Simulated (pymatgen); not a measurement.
# X-ray and neutron powder patterns of NaSrBO₃

NaSrBO₃ in the monoclinic space group P2₁/c; a = 5.324 Å, b = 9.227 Å, c = 6.067 Å and β = 100.6°. Both patterns were computed from this one structure by kinematic theory, for X-rays of 0.6887 Å and neutrons of 1.494 Å (nuclear scattering alone). The axis d doesn’t depend on the wavelength, so lines of the same planes stand at the same place.

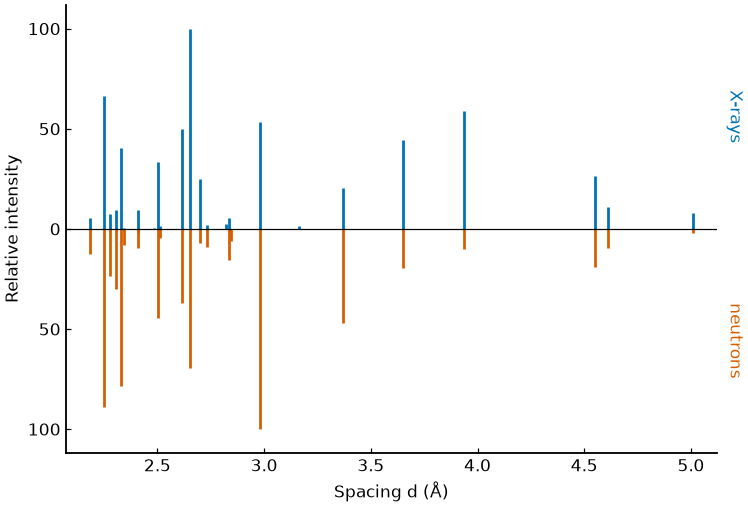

In the range that both cover, (130) (d = 2.652 Å) is the strongest line with X-rays and (002) (d = 2.982 Å) with neutrons. (002) goes from 53 % with X-rays to 100 % with neutrons. (111̄) goes from 59 % with X-rays to 10 % with neutrons. X-rays scatter from electrons, so Sr with 38 of them outweighs B with 5, and the atoms' scattering falls off towards small d. Neutrons scatter from nuclei, without such a fall-off, and with scattering lengths that have nothing to do with the number of electrons: 7.0 fm for Sr, 3.6 fm for Na, 5.8 fm for O and 5.3 fm for B. The X-ray pattern was computed with the atoms at rest, the neutron pattern with B factors of 0.2 to 0.4 Å². Both patterns are scaled to their strongest line in the range shown; lines under about 0.5 % are missing.

Wall times of the underlying runs (pymatgen, NaSrBO3), all on 1 thread of Intel Xeon Platinum 8488C (Sapphire Rapids), shared host:

| run | wall time |
| --- | --- |
| X-ray powder pattern | 1.7 s |
| neutron powder pattern | 2.6 s |
